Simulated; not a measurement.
# Density of states of Li₂HfF₆ by PBEsol and LDA

Li₂HfF₆, trigonal, space group P3̄1m (No. 162), with a = 4.975 Å and c = 4.645 Å. The same cell was run with PBEsol and LDA. Each set counts from its own valence-band top. Curves are smoothed (Gaussian, σ = 0.1 eV).

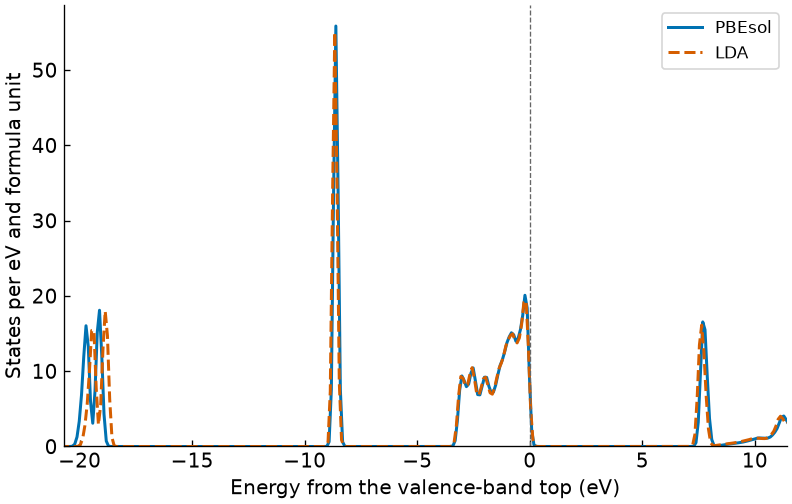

Means are taken over the group of filled bands that holds most of a shell.

| level | gap (eV) | mean energy of filled F 2s (eV) | mean energy of filled Hf 4f (eV) | mean energy of filled F 2p (eV) |
| --- | --- | --- | --- | --- |
| PBEsol | 7.52 | −19.43 | −8.62 | −1.29 |
| LDA | 7.43 | −19.15 | −8.66 | −1.31 |

The gap is 0.10 eV wider with PBEsol. Counted from the valence-band top, the filled F 2s states lie at −19.15 eV on average with LDA and at −19.43 eV with PBEsol.

Spin–orbit coupling is left out; it splits the Hf 4f level in two, over 1 eV apart. PBEsol also puts this level too high.

Values given without a source come from calculations.

Wall times of the underlying runs (SCF, bands and DOS, Li2HfF6, 9 atoms, k-mesh 6×6×6, cutoff 420 eV, dense mesh 12×12×10), all on 2 threads of Arm Neoverse V1, shared host:

| level | wall time |
| --- | --- |
| PBEsol | 35 s |
| LDA | 34 s |
